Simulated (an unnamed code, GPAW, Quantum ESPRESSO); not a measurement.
# Angle-resolved view of bilayer AB-type graphene, part 8 of 8

Wanted: the bands by layer, the work function or ionisation potential, and valence spectra of bilayer AB-type graphene.

What experiments report for this system:
- Band energy, crossing of 2p-pi and 2p-sigma bands, below Fermi level: 5.8 eV (UPS, He I; as-grown CVD bilayer on CuNi(111); UPS peak, not momentum resolved; band crossing assigned from literature; bilayer on metal substrate). “Chemically Induced Transformation of CVD-Grown Bilayer Graphene into Single Layer Diamond”, 2019, arxiv:1901.02131.
- Work function, 2 ML region (tentatively 3x3-like interface): 4.42 eV (threshold X-PEEM, erfc fit, Schottky corrected; furnace (CCS) grown on 6H-SiC(000-1), 2 ML region; local region on SiC; value depends on interface chemical state and charge transfer; interface assignment tentative; Schottky-corrected threshold). “Microscopic correlation between chemical and electronic states in epitaxial graphene on SiC(000-1)”, 2011, arxiv:1104.1359.
- Band energy, splitting of the two pi bands at M, lower two branches (uncovered regions): 0.38 eV (ARPES; bilayer graphene on SiC half covered by 1H-TaSe2; 10 K; Lower two branches in a spectrum showing two sets of pi bands; assigned by comparison with as-grown graphene; doped by SiC substrate). “Controlling structure and interfacial interaction of monolayer TaSe2 on bilayer graphene”, 2024, pmc:11018566.

unnamed code, Quantum ESPRESSO 7.5 and GPAW 26.7.0; DFT, LDA, plane-wave PAW, default files, scalar-relativistic (the session's first sound run).

So far, work function, upper face (eV): step 3 (relaxing the atoms, LDA) 4.55; step 4 (bands by layer, LDA) 4.55; step 6 (Quantum ESPRESSO: planar potential) 4.56; step 9 (the same cell in GPAW, LDA, GPAW) 4.55.

### 10. GPAW with atomic orbitals

This step: DFT, LDA, PAW datasets of GPAW, numerical atomic orbitals (LCAO), scalar-relativistic (GPAW 26.7.0).

An atomic-orbital basis pays off in large cells; this run shows what it costs in accuracy.

Contents of run.py:

```python
import json
import numpy as np
from ase import Atoms
from ase.parallel import paropen
from gpaw import GPAW, PW, FermiDirac, Mixer, MixerDif, setup_paths

atoms = Atoms(['C', 'C', 'C', 'C'],
              cell=[[2.445007, -0.0, -0.0], [-1.222503, 2.117438, -0.0], [-0.0, -0.0, 18.400564]],
              scaled_positions=[[0.333333, 0.666667, 0.584531], [0.666667, 0.333333, 0.584485], [0.666667, 0.333333, 0.415515], [0.0, 0.0, 0.415469]],
              pbc=(True, True, True))
params = dict(mode='lcao',
              xc='LDA',
              kpts={'size': (18, 18, 1), 'gamma': True},
              occupations=FermiDirac(0.05),
              nbands=-8,
              maxiter=200,
              txt='gs.txt',
              basis='dzp',
              h=0.2,
              mixer=Mixer(0.05, 8, 80))
atoms.calc = calc = GPAW(**params)
atoms.get_potential_energy()
ef = calc.get_fermi_level()
nk, ns = len(calc.get_ibz_k_points()), calc.get_number_of_spins()
out = dict(free=atoms.get_potential_energy(force_consistent=True), ef=ef, nel=calc.get_number_of_electrons(), cell=atoms.cell[:], frac=atoms.get_scaled_positions(wrap=False),
           eig=[[calc.get_eigenvalues(k, s) for k in range(nk)] for s in range(ns)], forces=atoms.get_forces(apply_constraint=False))
out['v'] = calc.get_electrostatic_potential().mean(axis=(0, 1))
out['site_potential'] = calc.get_atomic_electrostatic_potentials()
dos = calc.dos(shift_fermi_level=False)
e = ef + np.arange(-30, 12, 0.05)
out['e'], out['dos'] = e - ef, dos.raw_dos(e, width=0.15)
kpts = [[0.333333, 0.333333, 0.0], [0.316667, 0.316667, 0.0], [0.3, 0.3, 0.0], [0.283333, 0.283333, 0.0], ..., [0.35, 0.3, 0.0]]  # list cut here
bands = calc.fixed_density(kpts=kpts, symmetry='off', txt='bands.txt')
out['band_e'] = [[bands.get_eigenvalues(k, s) for k in range(len(kpts))] for s in range(ns)]
bands.write('bands.gpw', mode='all')
with paropen('out.json', 'w') as f:
    json.dump(out, f, default=lambda a: a.tolist())
```

The run is started by

```sh
$ OMP_NUM_THREADS=1 mpirun -n 8 gpaw python run.py > run.log
```

Numbers of over 12 decimals in the logs are rounded to 6 here.

The log of the run:

```text
__  _  _
 | _ |_)|_||  |
 |__||  | ||/\| - 26.7.0

units:  Angstrom and eV
cores:  8
OpenMP: True

Versions:

Paths:

Git-hashes:

OMP_NUM_THREADS: 1

Environment variables:
  GPAW_CPUPY:          False
  GPAW_DEBUG:          False
  GPAW_MPI_BACKEND:    cgpaw
  GPAW_MPI_OPTIONS:    None
  GPAW_NO_C_EXTENSION: False
  GPAW_NO_GPU_MPI:     False
  GPAW_TRACE:          False
  GPAW_USE_GPUS:       False

Input parameters:
  mode=LCAO(),
  basis={'default': 'dzp'},
  h=0.2,
  kpts=MonkhorstPack(size=(18, 18, 1), gamma=True),
  maxiter=200,
  mixer=Pulay(name='pulay', nmaxold=8, beta=0.05, weight=80, sigma=0.015, g_ss=None),
  nbands=-8,
  occupations=Occupations(name='fermi-dirac', width=0.05, fixmagmom=False),
  xc=XC(name='LDA')

        C  C

       C   C

Atoms  # Å, Bohr magnetons
|   | symbol |         x |        y |         z |    initial magnetic moments |
|---|--------|-----------|----------|-----------|-----------------------------|
| 0 |      C | -0.000001 | 1.411626 | 10.755700 | ( 0.0000,  0.0000,  0.0000) |
| 1 |      C |  1.222505 | 0.705812 | 10.754854 | ( 0.0000,  0.0000,  0.0000) |
| 2 |      C |  1.222505 | 0.705812 |  7.645710 | ( 0.0000,  0.0000,  0.0000) |
| 3 |      C |  0.000000 | 0.000000 |  7.644864 | ( 0.0000,  0.0000,  0.0000) |

Unit cell  # Å
| periodic |         x |         y |         z |   lengths |     angles |
|----------|-----------|-----------|-----------|-----------|------------|
|      yes |  2.445007 | -0.000000 | -0.000000 |  2.445007 |  90.000000 |
|      yes | -1.222503 |  2.117438 | -0.000000 |  2.445007 |  90.000000 |
|      yes | -0.000000 | -0.000000 | 18.400564 | 18.400564 | 119.999992 |

Number of symmetries: 1
Symmetry operations  # r_c * U_cc + t_c -> r_c
|   | kind |            matrix            |
|---|------|------------------------------|
| 0 |  E   |  1, 0, 0,  0, 1, 0,  0, 0, 1 |

BZ-sampling:
  Number of BZ points: 324
  Number of IBZ points: 164

  Monkhorst-Pack size: [18, 18, 1]
  Monkhorst-Pack shift: [0.027778, 0.027778, 0.0]

K-points  # in reciprocal-cell coordinates
|     |                                coordinates |     weight |
|-----|--------------------------------------------|------------|
|   0 | ( -0.00000000,  -0.00000000,   0.00000000) | 0.00308642 |
|   1 | ( -0.00000000,   0.05555556,   0.00000000) | 0.00617284 |
|   2 | ( -0.00000000,   0.11111111,   0.00000000) | 0.00617284 |
|   3 | ( -0.00000000,   0.16666667,   0.00000000) | 0.00617284 |
|   4 | ( -0.00000000,   0.22222222,   0.00000000) | 0.00617284 |
|   5 | ( -0.00000000,   0.27777778,   0.00000000) | 0.00617284 |
|   6 | ( -0.00000000,   0.33333333,   0.00000000) | 0.00617284 |
|   7 | ( -0.00000000,   0.38888889,   0.00000000) | 0.00617284 |
|   8 | ( -0.00000000,   0.44444444,   0.00000000) | 0.00617284 |
|   9 | ( -0.00000000,   0.50000000,   0.00000000) | 0.00308642 |
| ... |                                            |            |
| 163 | (  0.50000000,   0.50000000,   0.00000000) | 0.00308642 |

basis functions: 52
Spin-components: 1 (collinear spins)
Bands:           16
Projectors:      20
Spin-degeneracy: 2
Datatype:        <class 'complex'>

  Storage: CPU
  Wave functions: 2_183_168 bytes (272_896 per core)

Parallelization:
  kpt:    8
  domain: 1
  band:   1

Density:
  Valence electrons: 16.0
  Components: 1
  Grid points: [12 12 92]
  Charge: 0.0  # |e|

Potential:
  Grid points: [12 12 92]

species:
  C:
    name:    Carbon
    Z:       6.0
    valence: 4
    core:    2
    charge:  0.0  # [|e|]
    file:    C.LDA.gz
    compensation charges:
      type: gauss
      rc: 0.20  # [Å]
      lmax: 2
    cutoffs:
      filter: 1.14  # [Å]
      core: 1.14  # [Å]
    projectors
    | kind |    occ | energy [eV] | rcut [Å] |
    |------|--------|-------------|----------|
    |   2s |  2.000 |     -13.639 |    0.635 |
    |   2p |  2.000 |      -5.414 |    0.635 |
    |    s |        |      13.573 |    0.635 |
    |    p |        |      21.797 |    0.635 |
    |    d |        |       0.000 |    0.635 |

    LCAO basis set for C:
      Name: dzp
      File: C.dzp.basis.gz
      Number of radial functions: 5
      Number of spherical harmonics: 13
        l=0, rc=5.5469 Bohr: 2s-sz confined orbital
        l=1, rc=6.6719 Bohr: 2p-sz confined orbital
        l=0, rc=3.0312 Bohr: 2s-dz split-valence wave
        l=1, rc=3.7500 Bohr: 2p-dz split-valence wave
        l=2, rc=6.6719 Bohr: d-type Gaussian polarization
      Number of RI-basis functions 0

Reference energy: -4075.210151  # eV

eigensolver:
  <gpaw.new.lcao.eigensolver.LCAOEigensolver object at 0x46a09c316f60>
density mixing:
  Pulay-Mixer
  Linear mixing parameters: 0.05
  Old densities: 8
  Fourier metric: weight=80, sigma=0.015

occupation numbers:
  Fermi-Dirac:
    width: 0.0500  # eV

FastPoissonSolver using
    Stencil: 8*3+1=25 point O(h^6) finite-difference Laplacian
    FFT axes: [np.int64(0), np.int64(1), np.int64(2)]
    FST axes: []

xc functional:
  name: None
interpolation: tri-quintic # 5. degree polynomial

        C  C

       C   C

Atoms  # Å, Bohr magnetons
|   | symbol |         x |        y |         z |    initial magnetic moments |
|---|--------|-----------|----------|-----------|-----------------------------|
| 0 |      C | -0.000001 | 1.411626 | 10.755700 | ( 0.0000,  0.0000,  0.0000) |
| 1 |      C |  1.222505 | 0.705812 | 10.754854 | ( 0.0000,  0.0000,  0.0000) |
| 2 |      C |  1.222505 | 0.705812 |  7.645710 | ( 0.0000,  0.0000,  0.0000) |
| 3 |      C |  0.000000 | 0.000000 |  7.644864 | ( 0.0000,  0.0000,  0.0000) |

Unit cell  # Å
| periodic |         x |         y |         z |   lengths |     angles |
|----------|-----------|-----------|-----------|-----------|------------|
|      yes |  2.445007 | -0.000000 | -0.000000 |  2.445007 |  90.000000 |
|      yes | -1.222503 |  2.117438 | -0.000000 |  2.445007 |  90.000000 |
|      yes | -0.000000 | -0.000000 | 18.400564 | 18.400564 | 119.999992 |

Number of symmetries: 1
Symmetry operations  # r_c * U_cc + t_c -> r_c
|   | kind |            matrix            |
|---|------|------------------------------|
| 0 |  E   |  1, 0, 0,  0, 1, 0,  0, 0, 1 |

BZ-sampling:
  Number of BZ points: 324
  Number of IBZ points: 164

  Monkhorst-Pack size: [18, 18, 1]
  Monkhorst-Pack shift: [0.027778, 0.027778, 0.0]

K-points  # in reciprocal-cell coordinates
|     |                                coordinates |     weight |
|-----|--------------------------------------------|------------|
|   0 | ( -0.00000000,  -0.00000000,   0.00000000) | 0.00308642 |
|   1 | ( -0.00000000,   0.05555556,   0.00000000) | 0.00617284 |
|   2 | ( -0.00000000,   0.11111111,   0.00000000) | 0.00617284 |
|   3 | ( -0.00000000,   0.16666667,   0.00000000) | 0.00617284 |
|   4 | ( -0.00000000,   0.22222222,   0.00000000) | 0.00617284 |
|   5 | ( -0.00000000,   0.27777778,   0.00000000) | 0.00617284 |
|   6 | ( -0.00000000,   0.33333333,   0.00000000) | 0.00617284 |
|   7 | ( -0.00000000,   0.38888889,   0.00000000) | 0.00617284 |
|   8 | ( -0.00000000,   0.44444444,   0.00000000) | 0.00617284 |
|   9 | ( -0.00000000,   0.50000000,   0.00000000) | 0.00308642 |
| ... |                                            |            |
| 163 | (  0.50000000,   0.50000000,   0.00000000) | 0.00308642 |

basis functions: 52
Spin-components: 1 (collinear spins)
Bands:           16
Projectors:      20
Spin-degeneracy: 2
Datatype:        <class 'complex'>

  Storage: CPU
  Wave functions: 2_183_168 bytes (272_896 per core)

Parallelization:
  kpt:    8
  domain: 1
  band:   1

Density:
  Valence electrons: 16.0
  Components: 1
  Grid points: [12 12 92]
  Charge: 0.0  # |e|

Potential:
  Grid points: [12 12 92]

species:
  C:
    name:    Carbon
    Z:       6.0
    valence: 4
    core:    2
    charge:  0.0  # [|e|]
    file:    C.LDA.gz
    compensation charges:
      type: gauss
      rc: 0.20  # [Å]
      lmax: 2
    cutoffs:
      filter: 1.14  # [Å]
      core: 1.14  # [Å]
    projectors
    | kind |    occ | energy [eV] | rcut [Å] |
    |------|--------|-------------|----------|
    |   2s |  2.000 |     -13.639 |    0.635 |
    |   2p |  2.000 |      -5.414 |    0.635 |
    |    s |        |      13.573 |    0.635 |
    |    p |        |      21.797 |    0.635 |
    |    d |        |       0.000 |    0.635 |

    LCAO basis set for C:
      Name: dzp
      File: C.dzp.basis.gz
      Number of radial functions: 5
      Number of spherical harmonics: 13
        l=0, rc=5.5469 Bohr: 2s-sz confined orbital
        l=1, rc=6.6719 Bohr: 2p-sz confined orbital
        l=0, rc=3.0312 Bohr: 2s-dz split-valence wave
        l=1, rc=3.7500 Bohr: 2p-dz split-valence wave
        l=2, rc=6.6719 Bohr: d-type Gaussian polarization
      Number of RI-basis functions 0

Reference energy: -4075.210151  # eV

eigensolver:
  <gpaw.new.lcao.eigensolver.LCAOEigensolver object at 0x46a09c3dd5b0>
density mixing:
  Pulay-Mixer
  Linear mixing parameters: 0.05
  Old densities: 8
  Fourier metric: weight=80, sigma=0.015

occupation numbers:
  Fermi-Dirac:
    width: 0.0500  # eV

FastPoissonSolver using
    Stencil: 8*3+1=25 point O(h^6) finite-difference Laplacian
    FFT axes: [np.int64(0), np.int64(1), np.int64(2)]
    FST axes: []

xc functional:
  name: None
interpolation: tri-quintic # 5. degree polynomial

convergence criteria:
- Maximum [total energy] change in last 3 cyles: 0.0005 eV / valence electron
- Maximum integral of absolute [dens]ity change: 0.0001 electrons / valence electron
- Maximum integral of absolute [eigenst]ate change: 4e-08 eV^2 / valence electron
maximum number of iterations: 200

SCF iterations
|iter     |      energy | eigst |  dens |
|---------|-------------|-------|-------|
|iter:   1|  -40.055580 |      c|       |
|iter:   2|  -39.949605 |      c| -0.90 |
|iter:   3|  -39.310377 |      c| -0.93 |
|iter:   4|  -39.308210 |      c| -1.65 |
|iter:   5|  -39.313234c|      c| -1.74 |
|iter:   6|  -39.312410c|      c| -2.32 |
|iter:   7|  -39.312409c|      c| -3.44 |
|iter:   8|  -39.312406c|      c| -3.45 |
|iter:   9|  -39.312404c|      c| -3.89 |
|iter:  10|  -39.312404c|      c| -4.80c|

Converged in 10 steps
Energy contributions relative to reference atoms: (reference = -4075.210151)

Energy contributions:
  Kinetic:          31.968383
  Coulomb:         -32.001327
  Zero:              0.512396
  External:          0.000000
  Xc:              -39.791428
  Entropy:          -0.000857
  Spinorbit:         0.000000
  ----------------------------
  Free energy:     -39.312832
  Extrapolated:    -39.312404

dipole moment: (-1.461913, -4.747720, -0.000000)  # |e|*Ang

Fermi level: -0.615
Eigenvalues  # (at kpt = [-0.000, -0.000, 0.000])
| band index |      eig [eV] | occ [0-2] |
|------------|---------------|-----------|
|          0 |       -20.311 |     2.000 |
|          1 |       -20.048 |     2.000 |
|          2 |        -9.042 |     2.000 |
|          3 |        -7.614 |     2.000 |
|          4 |        -3.748 |     2.000 |
|          5 |        -3.747 |     2.000 |
|          6 |        -3.740 |     2.000 |
|          7 |        -3.739 |     2.000 |
|          8 |         7.866 |     0.000 |
|          9 |         7.867 |     0.000 |
|         10 |         7.916 |     0.000 |
|         11 |         7.918 |     0.000 |
|         12 |         9.701 |     0.000 |
|         13 |        10.919 |     0.000 |
|         14 |        10.956 |     0.000 |
|         15 |        11.140 |     0.000 |

No gap
No difference between direct/indirect transitions

Forces  # eV/Ang
|        x |        y |        z |
|----------|----------|----------|
|  0.00738 | -0.00427 |  0.05683 |  # C    0
| -0.00740 |  0.00427 |  0.05087 |  # C    1
|  0.00718 | -0.00415 | -0.05087 |  # C    2
| -0.00716 |  0.00414 | -0.05683 |  # C    3

```

Numbers from this step:

```
free energy               : -39.31 eV
Fermi energy              : -0.6147 eV
work function, upper face : 4.428 eV
work function, lower face : 4.428 eV
```

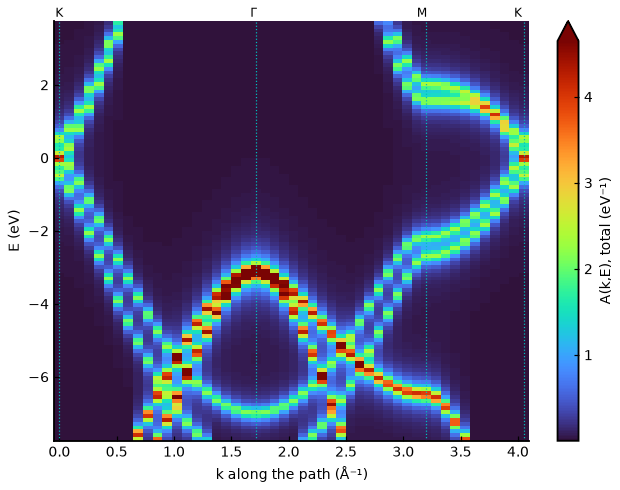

A(k,E), total over k along the path and E. Zero: Fermi level.

Peaks of A(k,E) at the labelled points: for each region the eleven nearest the zero at most, each over 6 % of that point's highest, and the highest may be left out; weight and spread sum the levels within three half widths or 0.3 eV, so near peaks share levels. Peaks of the spectral function:

| point | weight on | E (eV) | A (1/eV) | weight near the peak | rms spread of levels (eV) |
| --- | --- | --- | --- | --- | --- |
| K | total | -0.48 | 2.519 | 1 | 0 |
| K | total | 0 | 4.577 | 2 | 0 |
| K | total | 0.52 | 2.478 | 1 | 0 |
| K | top | -0.48 | 0.949 | 0.373 | 0 |
| K | top | 0 | 1.799 | 0.786 | 0 |
| K | top | 0.52 | 1.03 | 0.42 | 0 |
| K | middle | -0.5 | 0.621 | 0.254 | 0 |
| K | middle | 0 | 0.979 | 0.429 | 0 |
| K | middle | 0.52 | 0.418 | 0.16 | 0 |
| Γ | total | -7 | 2.135 | 1 | 0 |
| Γ | total | -3.12 | 8.457 | 4 | 0.004 |
| Γ | top | -7 | 0.868 | 0.406 | 0 |
| Γ | top | -3.12 | 4.087 | 1.933 | 0.004 |
| Γ | middle | -7 | 0.399 | 0.188 | 0 |
| Γ | middle | -3.12 | 0.283 | 0.134 | 0.004 |
| M | total | -6.48 | 4.137 | 2 | 0.025 |
| M | total | -2.7 | 2.289 | 1 | 0 |
| M | total | -2.18 | 2.281 | 1 | 0 |
| M | total | 1.56 | 2.331 | 1 | 0 |
| M | total | 2.02 | 2.324 | 1 | 0 |
| M | top | -6.48 | 1.984 | 0.959 | 0.025 |
| M | top | -2.7 | 0.864 | 0.376 | 0 |
| M | top | -2.18 | 0.902 | 0.397 | 0 |
| M | top | 1.56 | 0.895 | 0.382 | 0 |
| M | top | 2.02 | 0.939 | 0.406 | 0 |
| M | middle | -6.48 | 0.169 | 0.081 | 0.025 |
| M | middle | -2.7 | 0.561 | 0.249 | 0 |
| M | middle | -2.18 | 0.476 | 0.206 | 0 |
| M | middle | 1.56 | 0.541 | 0.237 | 0 |
| M | middle | 2 | 0.445 | 0.424 | 0.23 |

From the Fermi level. Table of planar mean, electrostatic potential by z:

| z (Å) | planar mean, electrostatic potential (eV) |
| --- | --- |
| 0 | 4.43 |
| 1 | 4.43 |
| 2 | 4.43 |
| 3 | 4.43 |
| 4 | 4.43 |
| 5 | 4.43 |
| 6 | 4.26 |
| 7 | -3.45 |
| 8 | -16.3 |
| 9 | 3.82 |
| 10 | -0.902 |
| 11 | -24.0 |
| 12 | 3.56 |
| 13 | 4.42 |
| 14 | 4.43 |
| 15 | 4.43 |
| 16 | 4.43 |
| 17 | 4.43 |
| 18 | 4.43 |

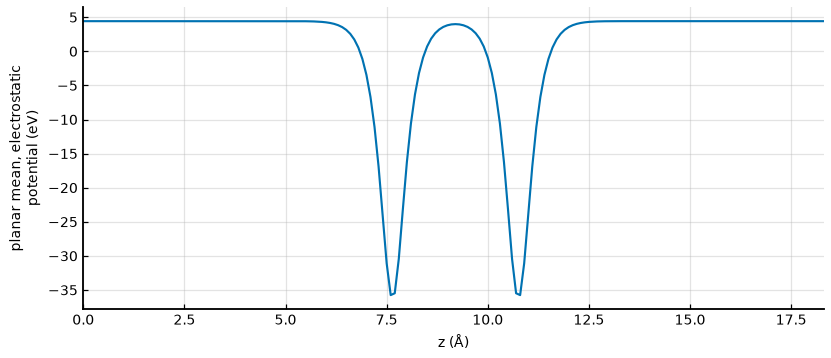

Planar mean, electrostatic potential, plotted against z.

The DOS has structure finer than the step of the table below, so its rows give means over 2 eV, whole bins alone (the curve runs from -20.9 to 7.95 eV). Peaks (eV: height): -8.2: 1.91, -7.3: 1.91, -6.7: 2.43, -5.3: 1.79, -4.8: 2.02, -4.2: 1.64, -2.2: 1.70.

The DOS by E, zero at the Fermi level; means over each step:

| E (eV) | DOS (states/eV/cell) |
| --- | --- |
| -18 | 0.615 |
| -16 | 0.669 |
| -14 | 0.616 |
| -12 | 0.680 |
| -10 | 0.714 |
| -8 | 1.09 |
| -6 | 1.61 |
| -4 | 1.17 |
| -2 | 0.613 |
| 0 | 0.108 |
| 2 | 0.654 |
| 4 | 0.431 |
| 6 | 0.329 |

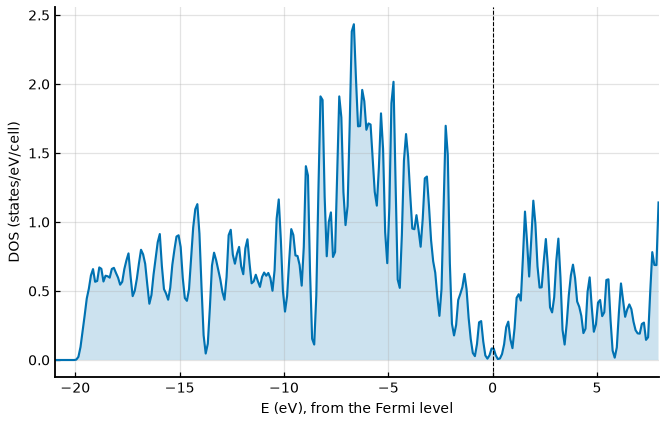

DOS against E.

Levels are drawn here with a half width of 0.15 eV, so heights of A(k,E) don't compare between steps with other widths.

### 11. Cross-check between programs

Each program ran the same cell and functional with its own potentials and basis. Levels are from each run's zero of energy. The LCAO run uses a double-zeta polarised basis, which isn't converged: its levels can miss those of plane waves by tenths of an eV or more, filled ones included.

| quantity | unnamed code | QE | GPAW | GPAW LCAO |
| --- | --- | --- | --- | --- |
| work function, upper face (eV) | 4.55 | 4.56 | 4.55 | 4.43 |
| level at K (eV) | -0.50 | -0.50 | -0.50 | -0.50 |
| level at K (eV) | 0.00 | 0.00 | 0.00 | 0.00 |
| level at K (eV) | 0.55 | 0.55 | 0.55 | 0.53 |
| level at Γ (eV) | -7.04 | -7.04 | -7.04 | -7.00 |
| level at Γ (eV) | -2.98 | -2.99 | -2.99 | -3.12 |
| level at Γ (eV) | -2.97 | -2.99 | -2.97 | -3.12 |
| level at Γ (eV) | 3.57 | 3.54 | 3.56 | - |
| level at M (eV) | -2.70 | -2.70 | -2.70 | -2.70 |
| level at M (eV) | -2.16 | -2.16 | -2.16 | -2.17 |
| level at M (eV) | 1.49 | 1.48 | 1.48 | 1.55 |
| level at M (eV) | 1.98 | 1.98 | 1.98 | 2.02 |

### 12. Results

```json
{
  "work function": "4.55 eV"
}
```

What this shows: The Fermi level of bilayer AB-type graphene lies 4.55 eV below the vacuum. At 21.2 eV the valence spectrum has its highest listed peaks within 10.8 eV at 2.3 eV (C 2p), 3.2 eV (C 2p), 4.1 eV (C 2p) and 6.4 eV (C 2p). At 1486.7 eV the valence spectrum has its highest listed peak within 20.9 eV at 17.7 eV (C 2s). The shell named is the one with most of the intensity, cross sections included, not always the one with most states there. The plane-wave programs agree on the work function, upper face to 0.01 eV. Over the 11 levels in this table, those of QE differ from the unnamed code's by 0.006 eV on average and 0.028 eV at most, matching each to the nearest level within 0.3 eV. Over the 11 levels in this table, those of GPAW differ from the unnamed code's by 0.003 eV on average and 0.008 eV at most, matching each to the nearest level within 0.3 eV. Over the 10 levels in this table, those of GPAW LCAO differ from the unnamed code's by 0.047 eV on average and 0.158 eV at most, matching each to the nearest level within 0.3 eV; 1 of 11 found no partner that near. No difference from the measured values is worked out, since they weren't matched one to one with these outputs. Small or evenly spaced maxima in the DOS and spectra can be ripples of the k-mesh.

[Logs are printed without paths, hosts, clocks, repeated set-up lines and the standing remarks that a program may print on its own settings, such as how far it seeks lower states.]

[Hosts, paths, dates, database ids (printed as entryN), source tags and the programs' standing remarks are cut or masked in the printed files.]

[Maps of the electrostatic potential energy from the unnamed code leave out the sawtooth potential of an applied field or a dipole correction, so their vacuum need not be flat; work functions include it.]
